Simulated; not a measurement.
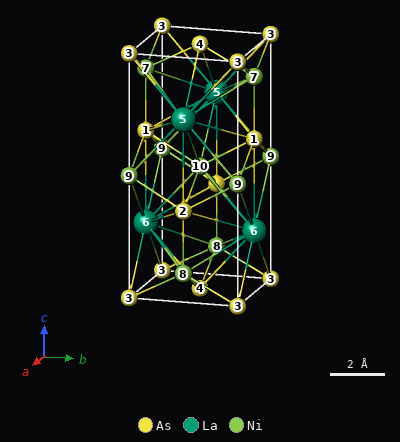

Figure 1. The structure (ball-and-stick view of the cell of the calculation, seen slightly off an axis; atoms are numbered from 1 in the order of the input). An atom can appear more than once, as a periodic image.

# LaNi2As2: single-point calculation

System: LaNi2As2 (P4/nmm, 10 atoms in the cell).
Method: DFT, PBE, plane waves, PAW, Ueff = 5 eV on La f, no spin polarisation.

The structure derives from a Materials Project entry. Figures and captions count atoms from 1; the log counts them from 0 in places.

## Input file
```yaml
crystal:
  lattice:
    - [4.2656021906, 0.0, 0.0]
    - [0.0, 4.2656021906, 0.0]
    - [0.0, 0.0, 9.5079746978]
  atoms:
    - { symbol: As, position: [0.5, 0.0, 0.628238388] }
    - { symbol: As, position: [0.0, 0.5, 0.371761612] }
    - { symbol: As, position: [0.0, 0.0, 0.0] }
    - { symbol: As, position: [0.5, 0.5, 0.0] }
    - { symbol: La, position: [0.0, 0.5, 0.7472629759] }
    - { symbol: La, position: [0.5, 0.0, 0.2527370241] }
    - { symbol: Ni, position: [0.5, 0.0, 0.8833964787] }
    - { symbol: Ni, position: [0.0, 0.5, 0.1166035213] }
    - { symbol: Ni, position: [0.0, 0.0, 0.5] }
    - { symbol: Ni, position: [0.5, 0.5, 0.5] }
basis:
  ecutwfc: 420
kpoints:
  mp_grid: { grid: [8, 8, 4] }
hamiltonian:
  xc: pbe
  hubbard: { sites: [{ species: La, l: f, u_eff: 5.0 }], double_counting: amf }
scf:
  occupations: { method: tetrahedron }
  convergence: { dr2_threshold: 1.0e-11 }
output:
  forces: true
  eigenvalues: true
  stress: true
```

Run as:
```bash
dft run input.yaml --threads 8 --pin off --max-ram 14336MiB --backend cpu --events-out ev --progress --plain --runs-dir out
```

## What the program printed
```
Warning: output.forces, output.stress, relax.cell or npt_langevin: where a Kohn–Sham band that disperses or a degenerate level is filled in part under the method tetrahedron, the forces or the stress that this run publishes need not agree with its energy (scf.occupations.method in the input reference, under Limitations); prefer a smearing scheme for the forces or the stress
As: projections on atomic orbitals take those of the free atom [Ar] 3d10 4s2 4p3, of charge +0.00 (hamiltonian.pseudopotentials.projection_atoms); the dataset's partial waves leave at most 1.7e-6 of an orbital's norm unspanned inside its sphere
La: projections on atomic orbitals take those of the free atom [Kr 4d10] 4f0 5s2 5p6 5d1 6s2, of charge +0.00 (hamiltonian.pseudopotentials.projection_atoms); the dataset's partial waves leave at most 1.9e-5 of an orbital's norm unspanned inside its sphere
Ni: projections on atomic orbitals take those of the free atom [Ne] 3s2 3p6 3d8 4s2, of charge +0.00 (hamiltonian.pseudopotentials.projection_atoms); the dataset's partial waves leave at most 1.6e-6 of an orbital's norm unspanned inside its sphere
band count auto-derived: 94 (N_el = 154.0; filled up to band 77; 93 by the electrons, moments and atoms)
Engine: dft, x86_64-unknown-linux-gnu
Pseudopotentials: kind: paw
Pseudopotential: As, paw, valence charge 15, recommended cutoff 420 eV (normal), As.paw
Pseudopotential: La, paw, valence charge 11, recommended cutoff 420 eV (normal), La.paw
Pseudopotential: Ni, paw, valence charge 18, recommended cutoff 420 eV (normal), Ni.paw
Functional definition: PBE
  parameter kappa = 0.804
  parameter beta = 0.06672455060314922
  exchange = pbe_x(kappa = kappa, mu = beta*pi^2/3)
  correlation = pbe_c(beta = beta)
Crystal: 10 atoms, lattice volume = 173.001 Å³
Basis set: ecut = 420 eV, 3391 PW (Γ), exchange–correlation on 60×60×128 points (8 copies of the dense FFT grid, shifted against one another)
Bands: 94, of which v1, the nominal top of the filled ones, is band 77 counted from 1 (76 counted from 0)
Symmetry: 16 space group operations
Space group: P4/nmm (ITA 129), of the structure as read, at distance tolerance 5.6e-5 Å
k-points: 45 of 256
Non-local potential: As, projectors of the file, l = 0: 2, l = 1: 2, l = 2: 3, l = 3: 1
Non-local potential: La, projectors of the file, l = 0: 3, l = 1: 2, l = 2: 2, l = 3: 3
Non-local potential: Ni, projectors of the file, l = 0: 3, l = 1: 2, l = 2: 3, l = 3: 1
PAW form: soft (Blöchl's): semilocal exchange-correlation on the pseudo side does not see the compensation charge
PAW one-centre angular grid: As, 590 points (default); XC on 64 Gauss nodes
PAW one-centre angular grid: La, 590 points (default); XC on 64 Gauss nodes
PAW one-centre angular grid: Ni, 590 points (default); XC on 64 Gauss nodes
Initial density: superposition of atomic densities (chi_scale 0.1, normalization cell, long waves of neutral atoms under a Hubbard term (reshape's long-wave potential 0.13 eV rms, cloud 3.31 Å wide))
Initial wavefunctions: pseudopotential atomic-orbital guess
Functional: x = pbe(κ = 0.804, μ = 0.2195149727645171), c = pbe(β = 0.06672455060314922)
SCF iter   1: F=—  HF=-55298.038514 eV  |F-HF|=—  |Δ(HF+E_count)|=         —  Δρ=1.39e-1  dr2=3.98e1  ethr=3.10e-3  ⟨swp⟩=5.7  Hψ=13506  notcnv=0  defer=36
preconditioner: auto → Kerker (q_TF=auto, 2.676 Å⁻¹)  [metal: no gap  n_scr=56 (ndim 8)  ℏωp=24.9 eV  f_vac=0.000]
SCF iter   2: F=—  HF=-55298.513594 eV  |F-HF|=—  |Δ(HF+E_count)|=   4.75e-1  Δρ=2.36e-1  dr2=7.63e1  ethr=3.10e-3  ⟨swp⟩=3.4  Hψ=10004  notcnv=0  defer=309
SCF iter   3: F=—  HF=-55293.712228 eV  |F-HF|=—  |Δ(HF+E_count)|=    4.80e0  Δρ=4.70e-2  dr2=6.96e0  ethr=3.10e-3  ⟨swp⟩=2.7  Hψ=8638  notcnv=0  defer=398
SCF iter   4: F=—  HF=-55293.211686 eV  |F-HF|=—  |Δ(HF+E_count)|=   5.01e-1  Δρ=4.94e-2  dr2=4.89e0  ethr=3.10e-3  ⟨swp⟩=2.6  Hψ=6347  notcnv=0  defer=450
SCF iter   5: F=—  HF=-55292.416189 eV  |F-HF|=—  |Δ(HF+E_count)|=   7.95e-1  Δρ=2.03e-2  dr2=7.14e-1  ethr=3.10e-3  ⟨swp⟩=3.4  Hψ=5651  notcnv=0  defer=450
SCF iter   6: F=—  HF=-55292.338349 eV  |F-HF|=—  |Δ(HF+E_count)|=   7.78e-2  Δρ=8.73e-3  dr2=2.12e-1  ethr=4.64e-4  ⟨swp⟩=2.4  Hψ=5208  notcnv=0  defer=463
SCF iter   7: F=—  HF=-55292.319429 eV  |F-HF|=—  |Δ(HF+E_count)|=   1.89e-2  Δρ=3.70e-3  dr2=3.94e-2  ethr=1.38e-4  ⟨swp⟩=3.6  Hψ=5288  notcnv=0  defer=463
SCF iter   8: F=—  HF=-55292.317251 eV  |F-HF|=—  |Δ(HF+E_count)|=   2.18e-3  Δρ=2.53e-3  dr2=1.84e-2  ethr=2.56e-5  ⟨swp⟩=2.1  Hψ=6249  notcnv=0  defer=463
SCF iter   9: F=—  HF=-55292.317497 eV  |F-HF|=—  |Δ(HF+E_count)|=   2.46e-4  Δρ=2.39e-3  dr2=1.36e-2  ethr=1.19e-5  ⟨swp⟩=2.7  Hψ=5333  notcnv=0  defer=463
SCF iter  10: F=—  HF=-55292.316988 eV  |F-HF|=—  |Δ(HF+E_count)|=   5.09e-4  Δρ=8.93e-4  dr2=2.38e-3  ethr=8.86e-6  ⟨swp⟩=2.6  Hψ=4574  notcnv=0  defer=463
SCF iter  11: F=—  HF=-55292.316927 eV  |F-HF|=—  |Δ(HF+E_count)|=   6.15e-5  Δρ=2.79e-4  dr2=2.17e-4  ethr=1.54e-6  ⟨swp⟩=3.8  Hψ=5453  notcnv=0  defer=463
SCF iter  12: F=—  HF=-55292.316983 eV  |F-HF|=—  |Δ(HF+E_count)|=   5.64e-5  Δρ=2.45e-4  dr2=8.49e-5  ethr=1.41e-7  ⟨swp⟩=3.7  Hψ=6798  notcnv=0  defer=463
SCF iter  13: F=—  HF=-55292.316946 eV  |F-HF|=—  |Δ(HF+E_count)|=   3.70e-5  Δρ=2.13e-4  dr2=8.76e-5  ethr=5.52e-8  ⟨swp⟩=3.2  Hψ=6303  notcnv=0  defer=463
SCF iter  14: F=—  HF=-55292.316949 eV  |F-HF|=—  |Δ(HF+E_count)|=   2.72e-6  Δρ=9.93e-5  dr2=2.40e-5  ethr=5.52e-8  ⟨swp⟩=2.0  Hψ=4595  notcnv=0  defer=463
SCF iter  15: F=—  HF=-55292.316956 eV  |F-HF|=—  |Δ(HF+E_count)|=   6.62e-6  Δρ=2.03e-5  dr2=8.15e-7  ethr=1.56e-8  ⟨swp⟩=3.0  Hψ=5091  notcnv=0  defer=463
SCF iter  16: F=—  HF=-55292.316958 eV  |F-HF|=—  |Δ(HF+E_count)|=   2.14e-6  Δρ=6.50e-6  dr2=8.85e-8  ethr=5.29e-10  ⟨swp⟩=2.9  Hψ=7701  notcnv=0  defer=463
SCF iter  17: F=—  HF=-55292.316957 eV  |F-HF|=—  |Δ(HF+E_count)|=   4.69e-7  Δρ=7.33e-6  dr2=1.07e-7  ethr=5.75e-11  ⟨swp⟩=3.2  Hψ=6235  notcnv=0  defer=463
SCF iter  18: F=—  HF=-55292.316958 eV  |F-HF|=—  |Δ(HF+E_count)|=   8.00e-7  Δρ=1.32e-6  dr2=3.01e-9  ethr=5.75e-11  ⟨swp⟩=2.8  Hψ=4268  notcnv=0  defer=463
SCF iter  19: F=—  HF=-55292.316958 eV  |F-HF|=—  |Δ(HF+E_count)|=   1.26e-7  Δρ=1.24e-6  dr2=3.87e-9  ethr=1.96e-12  ⟨swp⟩=3.9  Hψ=7505  notcnv=0  defer=463
SCF iter  20: F=—  HF=-55292.316958 eV  |F-HF|=—  |Δ(HF+E_count)|=   9.34e-8  Δρ=4.45e-7  dr2=4.25e-10  ethr=1.96e-12  ⟨swp⟩=3.0  Hψ=4537  notcnv=0  defer=463
SCF iter  21: F=—  HF=-55292.316958 eV  |F-HF|=—  |Δ(HF+E_count)|=   2.54e-8  Δρ=1.58e-7  dr2=4.79e-11  ethr=1.00e-12  ⟨swp⟩=2.2  Hψ=4740  notcnv=0  defer=463
SCF iter  22: F=-55292.316958 eV  HF=-55292.316958 eV  |F-HF|=7.28e-12  |Δ(HF+E_count)|=   1.67e-8  Δρ=5.10e-8  dr2=4.09e-12  ethr=1.00e-12  ⟨swp⟩=11.3  Hψ=23422  notcnv=0
SCF 1 converged in 22 iterations: F = -55292.316958 eV  dr2 = 4.09e-12
  greatest PAW one-centre occupation: 1.001 electrons in one spin orbital (limit 2), on the Ni atom at site 9 (counted from 0), in its partial waves of l = 1
```

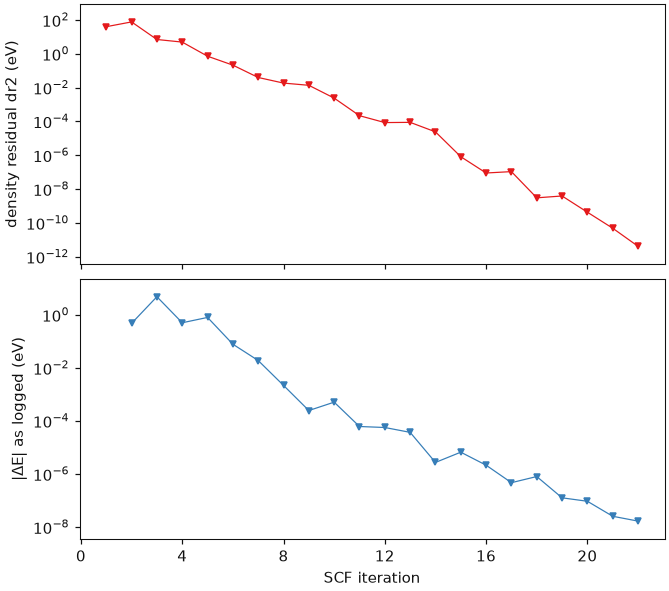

Figure 2. Convergence of the self-consistent field: density residual dr2 and size of the energy change against the SCF iteration. The residual falls almost steadily, with no more than small rises.

```
SCF converged after 22 iterations
Stability not checked: this state was not tested for a lower state beside it, because cold or Methfessel-Paxton smearing, or corrected tetrahedra, fill the levels in a way that the test cannot read (fill_not_monotonic; see scf.lower_state_search)
Free energy (F): -55292.316958 eV
Harris-Foulkes:  -55292.316958 eV  (|F-HF|=7.28e-12)
Internal energy: -55292.316598 eV  (E = F + TS)
E sigma→0 (E₀):  -55292.316958 eV
Entropy (-TS):   -0.000360 eV (-0.036 meV/atom)
Fermi energy:    15.017511 eV
--- Per-component energies (eV) ---
  E_band       = -2030.209632
  E_kinetic    = 1941.238476
  E_local      = -24920.161404  (includes V_loc(G=0)·N_el)
  E_nonlocal   = 71.460317
  E_hartree    = 11635.916561
  E_xc         = -939.063544
  E_vxc        = -1055.929697  (∫ρ·V_xc dr)
  E_hubbard    = -0.002139  (on-site DFT+U / exact-exchange correction)
  E_vhub       = -0.004278  (the Hubbard potential's part of the band-sum identity)
  E_paw        = -24714.172905  (= ΣΔE_a)
  E_vpaw       = -1338.648526  (= ΣTr[D̂ρ^β])
  E_aug_tail   = 0.002131  (compensation charges beyond the density's cutoff)
  E_ewald      = -18367.534092
  E_smearing   = -0.000360  (= −TS)
  E_closure    = -0.000000  (closes the sum)
  Σ components = -55292.316958   (vs F -55292.316958, Δ=0.00e0)
DFT+U double counting: amf (around mean field; hamiltonian.hubbard.double_counting)
--- Forces (eV/Å), atoms counted from 1 ---
  atom   1  As     0.00000000     0.00000000    -0.04268676
  atom   2  As    -0.00000000     0.00000000     0.04268676
  atom   3  As     0.00000000     0.00000000     0.00000000
  atom   4  As    -0.00000000     0.00000000    -0.00000000
  atom   5  La     0.00000000     0.00000000    -0.00988585
  atom   6  La    -0.00000000     0.00000000     0.00988585
  atom   7  Ni     0.00000000     0.00000000     0.00994747
  atom   8  Ni    -0.00000000     0.00000000    -0.00994747
  atom   9  Ni     0.00000000     0.00000000     0.00000000
  atom  10  Ni    -0.00000000     0.00000000     0.00000000
  max |Σ_I F_I| component: 1.39e-17 eV/Å
--- Stress (GPa, compression-positive) ---
        0.059354      -0.000000       0.000000
       -0.000000       0.059354      -0.000000
        0.000000      -0.000000      -0.060098
  P = ⅓ Tr σ = 0.0195 GPa (0.195 kbar)
--- Band table (eV; the first three rows and the last of 45) ---
  k-point 0: bands = ["-88.3371", "-88.3371", "-87.8758", "-87.8745", "-48.7632", "-48.7626", "-48.7438", "-48.7438", "-48.7434", "-48.7434", "-48.3506", "-48.3485", "-48.2719", "-48.2719", "-48.2603", "-48.2603", "-20.9311", "-20.9263", "-20.9057", "-20.8793", "-20.8554", "-20.8554", "-20.8460", "-20.8460", "-20.8317", "-20.8127", "-20.6242", "-20.6236", "-20.6216", "-20.6216", "-20.6204", "-20.6204", "-20.6134", "-20.6127", "-20.6106", "-20.6095", "-17.3953", "-17.3916", "-1.6561", "-1.3135", "-1.1038", "-1.1038", "-1.0909", "-1.0909", "1.7378", "3.3106", "3.9267", "5.4726", "9.4526", "9.6739", "9.6739", "9.7688", "11.1127", "11.3162", "11.6277", "11.6277", "11.8140", "11.8140", "12.5448", "12.6500", "12.6500", "12.6686", "12.8691", "12.9100", "12.9631", "13.2969", "13.6834", "13.6834", "13.7138", "13.8454", "13.8818", "13.8818", "14.0721", "14.3168", "14.8187", "15.4317", "15.5269", "15.5269", "16.0078", "16.4174", "16.5926", "16.7991", "16.7991", "16.8774", "17.1879", "17.1879", "17.2174", "17.3282", "17.3694", "17.3773", "17.3773", "17.5259", "17.6355", "17.6355"]
  k-point 1: bands = ["-88.3371", "-88.3371", "-87.8758", "-87.8745", "-48.7632", "-48.7626", "-48.7438", "-48.7438", "-48.7434", "-48.7434", "-48.3506", "-48.3485", "-48.2719", "-48.2719", "-48.2603", "-48.2603", "-20.9311", "-20.9263", "-20.9057", "-20.8793", "-20.8554", "-20.8554", "-20.8460", "-20.8460", "-20.8317", "-20.8127", "-20.6242", "-20.6236", "-20.6216", "-20.6216", "-20.6204", "-20.6204", "-20.6134", "-20.6127", "-20.6106", "-20.6095", "-17.3948", "-17.3921", "-1.6218", "-1.3599", "-1.1024", "-1.1024", "-1.0923", "-1.0923", "1.8122", "3.1767", "3.9896", "5.4728", "9.2844", "9.6753", "9.6753", "10.0738", "11.0912", "11.1694", "11.6497", "11.6497", "11.7844", "11.7844", "12.5599", "12.6473", "12.6755", "12.6755", "12.8953", "12.9693", "12.9843", "13.2599", "13.6638", "13.6638", "13.8186", "13.8186", "13.8453", "13.9726", "14.0528", "14.3168", "14.8799", "15.3315", "15.5240", "15.7111", "15.7111", "16.2698", "16.3333", "16.7747", "16.7747", "16.8888", "16.8888", "17.2456", "17.3072", "17.3251", "17.3729", "17.5290", "17.5290", "17.5390", "17.6775", "17.6775"]
  k-point 2: bands = ["-88.3371", "-88.3371", "-87.8758", "-87.8745", "-48.7632", "-48.7626", "-48.7438", "-48.7438", "-48.7434", "-48.7434", "-48.3506", "-48.3485", "-48.2719", "-48.2719", "-48.2603", "-48.2603", "-20.9311", "-20.9263", "-20.9057", "-20.8793", "-20.8553", "-20.8553", "-20.8460", "-20.8460", "-20.8317", "-20.8127", "-20.6242", "-20.6236", "-20.6216", "-20.6216", "-20.6204", "-20.6204", "-20.6134", "-20.6127", "-20.6106", "-20.6095", "-17.3935", "-17.3934", "-1.5689", "-1.4248", "-1.1004", "-1.1004", "-1.0943", "-1.0943", "1.8970", "3.0466", "4.0382", "5.4729", "9.1874", "9.6767", "9.6767", "10.4113", "10.9164", "11.0707", "11.6909", "11.6909", "11.7359", "11.7359", "12.5927", "12.6088", "12.7018", "12.7018", "12.9349", "12.9751", "13.0624", "13.2057", "13.6525", "13.6525", "13.7502", "13.7502", "13.8450", "14.0302", "14.3168", "14.5479", "14.7746", "15.0155", "15.1483", "16.0422", "16.0422", "16.2539", "16.2644", "16.3608", "16.3608", "16.9487", "16.9487", "17.2681", "17.3224", "17.3709", "17.3759", "17.5343", "17.5343", "17.6106", "17.7340", "17.7772"]
  k-point 44: bands = ["-88.3371", "-88.3371", "-87.8751", "-87.8751", "-48.7628", "-48.7628", "-48.7440", "-48.7440", "-48.7434", "-48.7434", "-48.3495", "-48.3495", "-48.2731", "-48.2731", "-48.2592", "-48.2592", "-20.9147", "-20.9147", "-20.9080", "-20.9080", "-20.8575", "-20.8575", "-20.8458", "-20.8458", "-20.8195", "-20.8195", "-20.6235", "-20.6235", "-20.6224", "-20.6224", "-20.6207", "-20.6207", "-20.6121", "-20.6121", "-20.6109", "-20.6109", "-17.3587", "-17.3587", "-1.4151", "-1.4151", "-1.3837", "-1.3837", "-1.2573", "-1.2573", "3.7282", "3.7282", "3.8554", "3.8554", "8.1762", "8.1762", "9.6339", "9.6339", "11.5066", "11.5066", "11.9292", "11.9292", "12.0313", "12.0313", "12.4665", "12.4665", "12.7217", "12.7217", "12.8945", "12.8945", "13.0642", "13.0642", "13.1478", "13.1478", "13.1939", "13.1939", "13.4119", "13.4119", "13.6133", "13.6133", "13.8348", "13.8348", "14.4466", "14.4466", "16.8633", "16.8633", "17.1436", "17.1436", "17.2533", "17.2533", "17.2894", "17.2894", "17.3702", "17.3702", "17.3702", "17.3702", "17.4175", "17.4175", "17.8317", "17.8317"]
Occupation matrices written to [file]
```

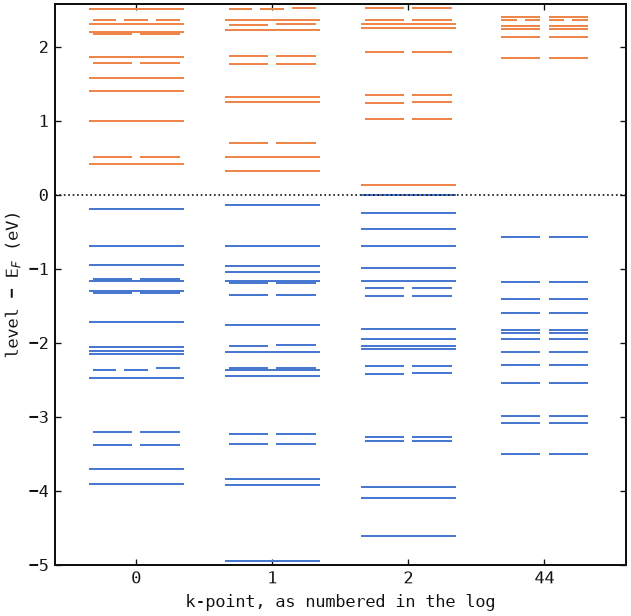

Figure 3. Kohn–Sham levels near the Fermi level (dotted) at the few k-points that the log prints; levels within 0.02 eV of each other stand side by side. The system is metallic on the full mesh.

## Summary

```csv
quantity,value
outcome,converged
space group (tolerance 0.01 Å),P4/nmm (129)
electrons treated,154
free energy,−55292.3170 eV
Fermi energy,15.018 eV
gap on the k-point mesh,none (metallic)
pressure,0.02 GPa
largest force (length of the vector),0.043 eV/Å
hardware,"8 threads of AMD EPYC (Zen 5), 32 GiB of memory available, shared host"
wall time,5.9 s (CPU time 44 s)
peak memory,1.7 GiB
```

## Notes

Settings chosen away from the usual ones: hamiltonian.hubbard set to {"sites": [{"species": "La", "l": "f", "u_eff": 5.0}], "double_counting": "amf"}; scf.convergence.dr2_threshold set to 1e-11; scf.occupations.width removed; scf.occupations.method set to tetrahedron (from gaussian). The program warns: forces and stress from tetrahedron occupations may miss the slope of the energy. The run has no spin polarisation, so a magnetic state may lie lower.
